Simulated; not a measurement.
## Geometry relaxation of CoO (part 1 of 3)

CoO (Fm-3m, 2 atoms in the cell), computed with DFT PBE, scalar-relativistic, plane waves, PAW, spin-polarised.

The structure was made by swapping elements on the sites of another compound; it need not be a known phase. It belongs to a series of runs on one base structure; here: Mg -> Co on all its sites, cell and atoms relaxed. Figures and captions count atoms from 1; the log counts them from 0 in places.

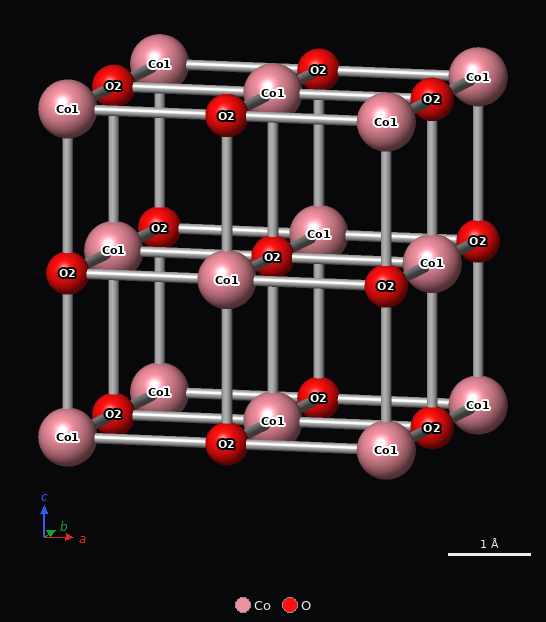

Fig. 1: The starting structure (ball-and-stick view of the cell 4 times as large as that of the calculation, set on its symmetry axes, seen slightly off an axis; atoms are numbered from 1 in the order of the input). Near neighbours in the crystal (not all of them lie inside the picture): Co has 6 O at 2.03 Å; O has 6 Co at 2.03 Å.

## Input
```yaml
crystal:
  lattice:
    - [0.0, 2.0268956451, 2.0268956451]
    - [2.0268956451, 0.0, 2.0268956451]
    - [2.0268956451, 2.0268956451, 0.0]
  atoms:
    - { symbol: Co, position: [0.0, 0.0, 0.0], spin: 1.95 }
    - { symbol: O, position: [0.5, 0.5, 0.5], spin: 0.15 }
basis:
  ecutwfc: 420
kpoints:
  mp_grid: { grid: [8, 8, 8] }
hamiltonian:
  xc: pbe
scf:
  occupations: { method: gaussian, width: 0.1 }
output:
  forces: true
  stress: true
  eigenvalues: true
  populations: true
magnetization:
  spin_polarized: true
relax:
  adjacent_minimum: "off"
  f_tol: 0.05
  max_steps: 60
  cell: { stress_tol: 0.5 }
```

Run on 1 thread of Intel Xeon @ 2.50GHz (Skylake/Cascade Lake), 189 GiB of memory available, shared host.

Command:
```bash
dft run input.yaml --threads 1 --pin off --max-ram 2560MiB --backend cpu --events-out ev --progress --plain --runs-dir out
```

## Output
```
Engine: dft, x86_64-unknown-linux-gnu
Pseudopotentials: kind: paw
Pseudopotential: Co, paw, valence charge 17, recommended cutoff 420 eV (normal), Co.paw
Pseudopotential: O, paw, valence charge 6, recommended cutoff 420 eV (normal), O.paw
Functional definition: PBE
  parameter kappa = 0.804
  parameter beta = 0.06672455060314922
  exchange = pbe_x(kappa = kappa, mu = beta*pi^2/3)
  correlation = pbe_c(beta = beta)
Crystal: 2 atoms, lattice volume = 16.654 Å³
Basis set: ecut = 420 eV, 331 PW (Γ), exchange–correlation on 40×40×40 points (8 copies of the dense FFT grid, shifted against one another)
Bands: 17, of which v1, the nominal top of the filled ones, is band 12 counted from 1 (11 counted from 0)
Symmetry: 48 space group operations
Space group: Fm-3m (ITA 225), of the structure as read, at distance tolerance 2.6e-5 Å
Magnetic group: BNS 225.116 (UNI 1618), of the structure as read, at distance tolerance 2.6e-5 Å
k-points: 29 of 512
Non-local potential: Co, projectors of the file, l = 0: 3, l = 1: 2, l = 2: 3, l = 3: 1
Non-local potential: O, projectors of the file, l = 0: 2, l = 1: 2, l = 2: 1
PAW form: soft (Blöchl's): semilocal exchange-correlation on the pseudo side does not see the compensation charge
PAW one-centre angular grid: Co, 590 points (default); XC on 64 Gauss nodes
PAW one-centre angular grid: O, 110 points (default); XC on 64 Gauss nodes
Initial density: superposition of atomic densities (chi_scale 0.1, normalization cell, long waves kept (reshape's long-wave potential 0.00 eV rms))
Starting moments: Σ|m| = 2.1 μB on 2 of 2 sites
Initial wavefunctions: pseudopotential atomic-orbital guess
Functional: x = pbe(κ = 0.804, μ = 0.2195149727645171), c = pbe(β = 0.06672455060314922)
SCF iter   1: F=—  HF=-5689.490482 eV  |F-HF|=—  |Δ(HF+E_count)|=         —  Δρ=1.20e-1 (↑1.20e-1 ↓1.17e-1)  dr2=6.71e0  dr2_m=5.94e-2  M=1.932 μB ∫|m|=1.933 μB  β_m=0.30  ethr=3.10e-3  ⟨swp⟩=4.5  Hψ=4124  notcnv=0
Mixer restart at iter 1: flushing history
preconditioner: auto → none  [metal: Δε(μ)=0.003 eV  Ē_g=14.340 eV  σ=0.100 eV  W_gap=0.02  n_scr=8 (ndim 8)  ℏωp=35.2 eV  f_vac=0.000  D(μ)=4.79/eV (n_scr^D=112)  sad-step TF]
SCF iter   2: F=—  HF=-5690.131675 eV  |F-HF|=—  |Δ(HF+E_count)|=   6.41e-1  Δρ=5.57e-2 (↑5.05e-2 ↓5.57e-2)  dr2=1.48e0  dr2_m=3.22e-2  M=1.952 μB ∫|m|=1.953 μB  β_m=0.40  ethr=3.10e-3  ⟨swp⟩=3.0  Hψ=2466  notcnv=0  defer=39
SCF iter   3: F=—  HF=-5691.159347 eV  |F-HF|=—  |Δ(HF+E_count)|=    1.03e0  Δρ=2.73e-2 (↑1.84e-2 ↓2.73e-2)  dr2=8.92e-2  dr2_m=1.40e-2  M=1.976 μB ∫|m|=1.980 μB  β_m=0.57  ethr=3.10e-3  ⟨swp⟩=2.4  Hψ=1794  notcnv=0  defer=39
SCF iter   4: F=—  HF=-5691.784149 eV  |F-HF|=—  |Δ(HF+E_count)|=         —  Δρ=2.14e-2 (↑6.79e-3 ↓2.14e-2)  dr2=4.47e-2  dr2_m=1.11e-2  M=2.012 μB ∫|m|=2.018 μB  β_m=0.57  ethr=3.88e-4  ⟨swp⟩=2.0  Hψ=2164  notcnv=0  defer=39
Mixer restart at iter 4: flushing history
SCF iter   5: F=—  HF=-5691.887190 eV  |F-HF|=—  |Δ(HF+E_count)|=   1.03e-1  Δρ=9.60e-3 (↑9.60e-3 ↓8.14e-3)  dr2=2.10e-2  dr2_m=2.45e-3  M=1.994 μB ∫|m|=2.000 μB  β_m=0.54  ethr=1.94e-4  ⟨swp⟩=2.1  Hψ=1942  notcnv=0  defer=39
SCF iter   6: F=—  HF=-5691.898497 eV  |F-HF|=—  |Δ(HF+E_count)|=   1.13e-2  Δρ=1.17e-2 (↑3.14e-3 ↓1.17e-2)  dr2=1.83e-2  dr2_m=3.92e-3  M=2.022 μB ∫|m|=2.030 μB  β_m=0.29  ethr=9.12e-5  ⟨swp⟩=2.1  Hψ=2397  notcnv=0  defer=37
SCF iter   7: F=—  HF=-5691.912623 eV  |F-HF|=—  |Δ(HF+E_count)|=   1.41e-2  Δρ=3.31e-3 (↑1.73e-3 ↓3.31e-3)  dr2=4.15e-4  dr2_m=7.10e-4  M=2.014 μB ∫|m|=2.021 μB  β_m=0.47  ethr=7.95e-5  ⟨swp⟩=2.3  Hψ=1615  notcnv=0  defer=37
SCF iter   8: F=—  HF=-5691.916288 eV  |F-HF|=—  |Δ(HF+E_count)|=   3.67e-3  Δρ=8.33e-4 (↑8.33e-4 ↓4.63e-4)  dr2=2.51e-5  dr2_m=4.65e-5  M=2.018 μB ∫|m|=2.026 μB  β_m=0.66  ethr=1.80e-6  ⟨swp⟩=2.0  Hψ=1848  notcnv=0  defer=37
SCF iter   9: F=—  HF=-5691.916432 eV  |F-HF|=—  |Δ(HF+E_count)|=   1.44e-4  Δρ=3.02e-4 (↑1.93e-4 ↓3.02e-4)  dr2=3.58e-6  dr2_m=8.16e-6  M=2.019 μB ∫|m|=2.027 μB  β_m=0.83  ethr=1.09e-7  ⟨swp⟩=2.0  Hψ=1784  notcnv=0  defer=37
SCF iter  10: F=—  HF=-5691.916436 eV  |F-HF|=—  |Δ(HF+E_count)|=   3.90e-6  Δρ=1.31e-4 (↑5.50e-5 ↓1.31e-4)  dr2=2.56e-6  dr2_m=6.80e-7  M=2.019 μB ∫|m|=2.027 μB  β_m=0.80  ethr=1.56e-8  ⟨swp⟩=2.8  Hψ=1783  notcnv=0  defer=37
SCF iter  11: F=—  HF=-5691.916438 eV  |F-HF|=—  |Δ(HF+E_count)|=   1.73e-6  Δρ=2.25e-5 (↑9.69e-6 ↓2.25e-5)  dr2=6.10e-8  dr2_m=2.08e-8  M=2.019 μB ∫|m|=2.027 μB  β_m=0.90  ethr=1.11e-8  ⟨swp⟩=2.1  Hψ=1375  notcnv=0  defer=37
SCF iter  12: F=-5691.916438 eV  HF=-5691.916438 eV  |F-HF|=2.71e-10  |Δ(HF+E_count)|=   8.28e-8  Δρ=2.56e-6 (↑2.56e-6 ↓2.12e-6)  dr2=9.35e-10  dr2_m=4.02e-10  M=2.019 μB ∫|m|=2.027 μB  ethr=2.65e-10  ⟨swp⟩=4.2  Hψ=3886  notcnv=0
SCF 1 converged in 12 iterations: F = -5691.916438 eV  dr2 = 9.35e-10
  greatest PAW one-centre occupation: 1.003 electrons in one spin orbital (limit 2), on the Co atom at site 0 (counted from 0), in its partial waves of l = 1
relax step   1: F+E_penalty+E_count = -5691.91643803 eV  Δ(F+E_penalty+E_count) = +0.000e0 eV  max|allowed force component| = 9.138e-30 eV/Å  Δτ_max = 0.0000 Å  P = +24.738 GPa  Ω = 16.654 Å³  (12 SCF iters, dr2 threshold 1.00e-7 eV, accepted)
Crystal: 2 atoms, lattice volume = 17.409 Å³
Initial density: handed on by an earlier stage of this run
Starting moments: Σ|m| = 2.1 μB on 2 of 2 sites; this step starts from the density that it was given
Initial wavefunctions: those handed on with the density
iter 1 solved again at ethr=2.11e-5 eV; its pass at ethr=3.10e-3 eV (dr2=4.85e-3 eV) is discarded
SCF iter   1: F=—  HF=-5691.994343 eV  |F-HF|=—  |Δ(HF+E_count)|=         —  Δρ=2.02e-2 (↑1.73e-2 ↓2.02e-2)  dr2=5.13e-3  dr2_m=5.42e-2  M=2.207 μB ∫|m|=2.216 μB  β_m=0.30  ethr=2.11e-5  ⟨swp⟩=1.0  Hψ=5526  notcnv=0
preconditioner: auto → none  [metal: Δε(μ)=0.006 eV  Ē_g=14.659 eV  σ=0.100 eV  W_gap=0.03  n_scr=8 (ndim 8)  ℏωp=34.5 eV  f_vac=0.000  D(μ)=5.03/eV (n_scr^D=112)]
SCF iter   2: F=—  HF=-5691.998851 eV  |F-HF|=—  |Δ(HF+E_count)|=   4.51e-3  Δρ=1.50e-2 (↑1.50e-2 ↓1.47e-2)  dr2=1.18e-3  dr2_m=3.39e-2  M=2.220 μB ∫|m|=2.229 μB  β_m=0.65  ethr=2.11e-5  ⟨swp⟩=2.0  Hψ=1224  notcnv=0
SCF iter   3: F=—  HF=-5692.018751 eV  |F-HF|=—  |Δ(HF+E_count)|=         —  Δρ=3.57e-2 (↑2.02e-2 ↓3.57e-2)  dr2=5.57e-2  dr2_m=1.14e-1  M=2.513 μB ∫|m|=2.521 μB  β_m=0.65  ethr=5.11e-6  ⟨swp⟩=2.0  Hψ=1951  notcnv=0
Mixer restart at iter 3: flushing history
SCF iter   4: F=—  HF=-5692.028711 eV  |F-HF|=—  |Δ(HF+E_count)|=   9.96e-3  Δρ=2.46e-2 (↑1.03e-2 ↓2.46e-2)  dr2=1.13e-1  dr2_m=1.49e-2  M=2.310 μB ∫|m|=2.320 μB  β_m=0.52  ethr=5.11e-6  ⟨swp⟩=3.2  Hψ=2740  notcnv=0  defer=35
SCF iter   5: F=—  HF=-5692.011631 eV  |F-HF|=—  |Δ(HF+E_count)|=   1.71e-2  Δρ=2.21e-2 (↑1.33e-2 ↓2.21e-2)  dr2=1.69e-2  dr2_m=4.68e-2  M=2.541 μB ∫|m|=2.549 μB  β_m=0.22  ethr=5.11e-6  ⟨swp⟩=3.0  Hψ=2329  notcnv=0  defer=12
SCF iter   6: F=—  HF=-5692.008487 eV  |F-HF|=—  |Δ(HF+E_count)|=   3.14e-3  Δρ=1.08e-2 (↑1.01e-2 ↓1.08e-2)  dr2=8.08e-4  dr2_m=1.70e-2  M=2.525 μB ∫|m|=2.534 μB  β_m=0.31  ethr=5.11e-6  ⟨swp⟩=2.0  Hψ=2099  notcnv=0  defer=38
SCF iter   7: F=—  HF=-5692.008755 eV  |F-HF|=—  |Δ(HF+E_count)|=   2.67e-4  Δρ=1.32e-3 (↑7.11e-4 ↓1.32e-3)  dr2=4.41e-4  dr2_m=2.21e-5  M=2.597 μB ∫|m|=2.608 μB  β_m=0.44  ethr=3.51e-6  ⟨swp⟩=2.1  Hψ=1603  notcnv=0  defer=38
SCF iter   8: F=—  HF=-5692.008718 eV  |F-HF|=—  |Δ(HF+E_count)|=   3.66e-5  Δρ=1.72e-3 (↑1.48e-3 ↓1.72e-3)  dr2=3.78e-5  dr2_m=3.90e-4  M=2.625 μB ∫|m|=2.636 μB  β_m=0.58  ethr=1.92e-6  ⟨swp⟩=1.5  Hψ=1363  notcnv=0  defer=35
SCF iter   9: F=—  HF=-5692.008686 eV  |F-HF|=—  |Δ(HF+E_count)|=   3.24e-5  Δρ=5.35e-4 (↑4.72e-4 ↓5.35e-4)  dr2=2.68e-6  dr2_m=3.97e-5  M=2.619 μB ∫|m|=2.630 μB  β_m=0.79  ethr=1.64e-7  ⟨swp⟩=2.0  Hψ=1370  notcnv=0  defer=35
SCF iter  10: F=—  HF=-5692.008685 eV  |F-HF|=—  |Δ(HF+E_count)|=   7.39e-7  Δρ=3.56e-4 (↑3.32e-4 ↓3.56e-4)  dr2=1.37e-6  dr2_m=1.82e-5  M=2.624 μB ∫|m|=2.635 μB  β_m=0.89  ethr=1.17e-8  ⟨swp⟩=2.0  Hψ=1610  notcnv=0  defer=35
SCF iter  11: F=—  HF=-5692.008684 eV  |F-HF|=—  |Δ(HF+E_count)|=   6.78e-7  Δρ=1.93e-4 (↑1.72e-4 ↓1.93e-4)  dr2=5.46e-7  dr2_m=5.06e-6  M=2.624 μB ∫|m|=2.635 μB  β_m=0.95  ethr=5.98e-9  ⟨swp⟩=2.1  Hψ=1198  notcnv=0  defer=35
SCF iter  12: F=—  HF=-5692.008684 eV  |F-HF|=—  |Δ(HF+E_count)|=   3.44e-7  Δρ=3.70e-5 (↑3.44e-5 ↓3.70e-5)  dr2=1.80e-8  dr2_m=1.94e-7  M=2.623 μB ∫|m|=2.634 μB  β_m=0.87  ethr=2.37e-9  ⟨swp⟩=2.0  Hψ=1274  notcnv=0  defer=35
SCF iter  13: F=-5692.008684 eV  HF=-5692.008684 eV  |F-HF|=4.97e-9  |Δ(HF+E_count)|=   1.47e-8  Δρ=4.76e-6 (↑2.77e-6 ↓4.76e-6)  dr2=5.59e-9  dr2_m=9.79e-10  M=2.623 μB ∫|m|=2.634 μB  ethr=7.81e-11  ⟨swp⟩=3.3  Hψ=3123  notcnv=0
SCF 2 converged in 13 iterations: F = -5692.008684 eV  dr2 = 5.59e-9
relax step   2: F+E_penalty+E_count = -5692.00868388 eV  Δ(F+E_penalty+E_count) = -9.225e-2 eV  max|allowed force component| = 3.418e-29 eV/Å  Δτ_max = 0.0000 Å  P = +18.616 GPa  Ω = 17.409 Å³  energy of the carried Pulay correction = -3.863e-3 eV  (13 SCF iters, dr2 threshold 2.00e-7 eV, accepted)
Crystal: 2 atoms, lattice volume = 20.040 Å³
Basis set: ecut = 420 eV, 387 PW (Γ), exchange–correlation on 40×40×40 points (8 copies of the dense FFT grid, shifted against one another)
iter 1 solved again at ethr=1.83e-4 eV; its pass at ethr=3.10e-3 eV (dr2=4.21e-2 eV) is discarded
SCF iter   1: F=—  HF=-5691.976341 eV  |F-HF|=—  |Δ(HF+E_count)|=         —  Δρ=2.57e-2 (↑1.83e-2 ↓2.57e-2)  dr2=4.06e-2  dr2_m=7.95e-2  M=2.955 μB ∫|m|=2.974 μB  β_m=0.30  ethr=1.83e-4  ⟨swp⟩=1.0  Hψ=6018  notcnv=0
preconditioner: auto → none  [metal: Δε(μ)=0.008 eV  Ē_g=13.550 eV  σ=0.100 eV  W_gap=0.04  n_scr=8 (ndim 8)  ℏωp=32.1 eV  f_vac=0.000  D(μ)=4.60/eV (n_scr^D=88)]
SCF iter   2: F=—  HF=-5692.008087 eV  |F-HF|=—  |Δ(HF+E_count)|=   3.17e-2  Δρ=1.53e-2 (↑1.53e-2 ↓1.37e-2)  dr2=6.37e-3  dr2_m=3.38e-2  M=2.937 μB ∫|m|=2.955 μB  β_m=0.48  ethr=1.77e-4  ⟨swp⟩=2.1  Hψ=1532  notcnv=0
SCF iter   3: F=—  HF=-5692.039074 eV  |F-HF|=—  |Δ(HF+E_count)|=   3.10e-2  Δρ=1.47e-2 (↑4.66e-3 ↓1.47e-2)  dr2=2.40e-2  dr2_m=1.41e-2  M=2.975 μB ∫|m|=2.992 μB  β_m=0.45  ethr=2.77e-5  ⟨swp⟩=2.0  Hψ=2361  notcnv=0  defer=10
SCF iter   4: F=—  HF=-5692.043532 eV  |F-HF|=—  |Δ(HF+E_count)|=   4.46e-3  Δρ=1.88e-3 (↑1.33e-3 ↓1.88e-3)  dr2=1.14e-4  dr2_m=4.06e-4  M=2.970 μB ∫|m|=2.986 μB  β_m=0.61  ethr=2.77e-5  ⟨swp⟩=2.0  Hψ=1902  notcnv=0  defer=35
SCF iter   5: F=—  HF=-5692.043409 eV  |F-HF|=—  |Δ(HF+E_count)|=   1.23e-4  Δρ=4.78e-4 (↑4.78e-4 ↓4.58e-4)  dr2=4.86e-5  dr2_m=1.44e-5  M=2.971 μB ∫|m|=2.987 μB  β_m=0.62  ethr=4.94e-7  ⟨swp⟩=2.7  Hψ=1879  notcnv=0  defer=33
SCF iter   6: F=—  HF=-5692.043342 eV  |F-HF|=—  |Δ(HF+E_count)|=   6.69e-5  Δρ=9.15e-5 (↑3.94e-5 ↓9.15e-5)  dr2=1.03e-6  dr2_m=5.45e-7  M=2.971 μB ∫|m|=2.988 μB  β_m=0.62  ethr=2.11e-7  ⟨swp⟩=2.5  Hψ=1692  notcnv=0  defer=31
SCF iter   7: F=—  HF=-5692.043345 eV  |F-HF|=—  |Δ(HF+E_count)|=   2.93e-6  Δρ=2.88e-5 (↑2.88e-5 ↓1.52e-5)  dr2=9.59e-8  dr2_m=6.91e-8  M=2.971 μB ∫|m|=2.988 μB  β_m=0.81  ethr=4.49e-9  ⟨swp⟩=2.2  Hψ=1451  notcnv=0  defer=31
SCF iter   8: F=-5692.043345 eV  HF=-5692.043345 eV  |F-HF|=7.34e-9  |Δ(HF+E_count)|=   3.10e-7  Δρ=1.17e-5 (↑4.44e-6 ↓1.17e-5)  dr2=1.22e-8  dr2_m=1.10e-8  M=2.971 μB ∫|m|=2.988 μB  ethr=4.17e-10  ⟨swp⟩=3.7  Hψ=3547  notcnv=0
SCF 3 converged in 8 iterations: F = -5692.043345 eV  dr2 = 1.22e-8
relax step   3: F+E_penalty+E_count = -5692.04334528 eV  Δ(F+E_penalty+E_count) = -3.466e-2 eV  max|allowed force component| = 3.313e-29 eV/Å  Δτ_max = 0.0000 Å  P = -10.918 GPa  Ω = 20.040 Å³  energy of the carried Pulay correction = -1.610e-2 eV  (8 SCF iters, dr2 threshold 2.00e-7 eV, accepted)
Crystal: 2 atoms, lattice volume = 18.979 Å³
Basis set: ecut = 420 eV, 339 PW (Γ), exchange–correlation on 40×40×40 points (8 copies of the dense FFT grid, shifted against one another)
iter 1 solved again at ethr=2.22e-5 eV; its pass at ethr=3.10e-3 eV (dr2=5.11e-3 eV) is discarded
```

Cost: the PBE cell relaxation behind this (2 atoms in its input) took 31 s (wall time) on one thread of Intel Xeon at 2.5 GHz (Skylake/Cascade Lake). The machine was shared with other jobs. The program was a development build.
